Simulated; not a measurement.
# Structure of Cs₄PbBr₆

Cs₄PbBr₆ (space group R3̄c, No. 167), a = 14.053 Å and c = 17.586 Å. This is the relaxed structure, by PBE.

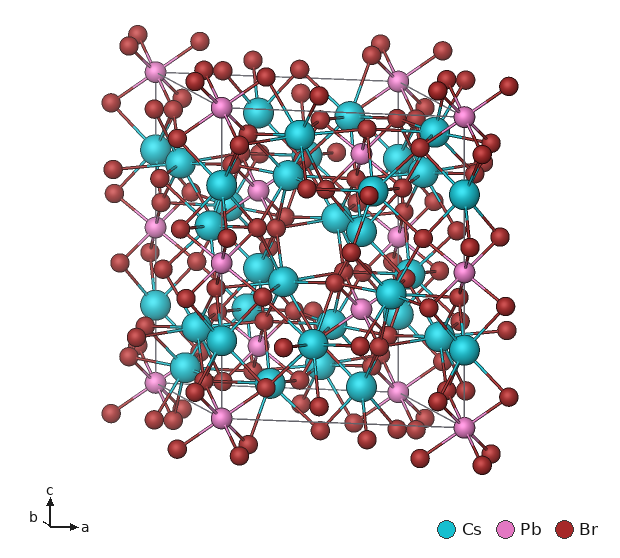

The frame is the conventional cell. Atoms beyond the cell are drawn where they complete the neighbours of those inside.

Of the 24 Cs atoms in the cell, 6 have six Br neighbours, 3.62 Å away. The other 18 have eight Br neighbours, four at 3.77–3.79 Å and four at 3.86–3.90 Å. Around each Pb lie six Br, at the corners of a regular octahedron, 3.07 Å away. No two PbBr₆ octahedra have an atom in common. Each Br is bound to five Cs and one Pb. Taken together, the bonds run through the whole crystal in three dimensions.

With 6 formula units in a cell of 3007.9 Å³ the density is 4.04 g/cm³.

Cost of the run (cell relaxation, PBE, Cs4PbBr6, 22 atoms, k-mesh 3×3×3, cutoff 420 eV): 60 s of wall time on 4 threads of Arm Neoverse V1, shared host.
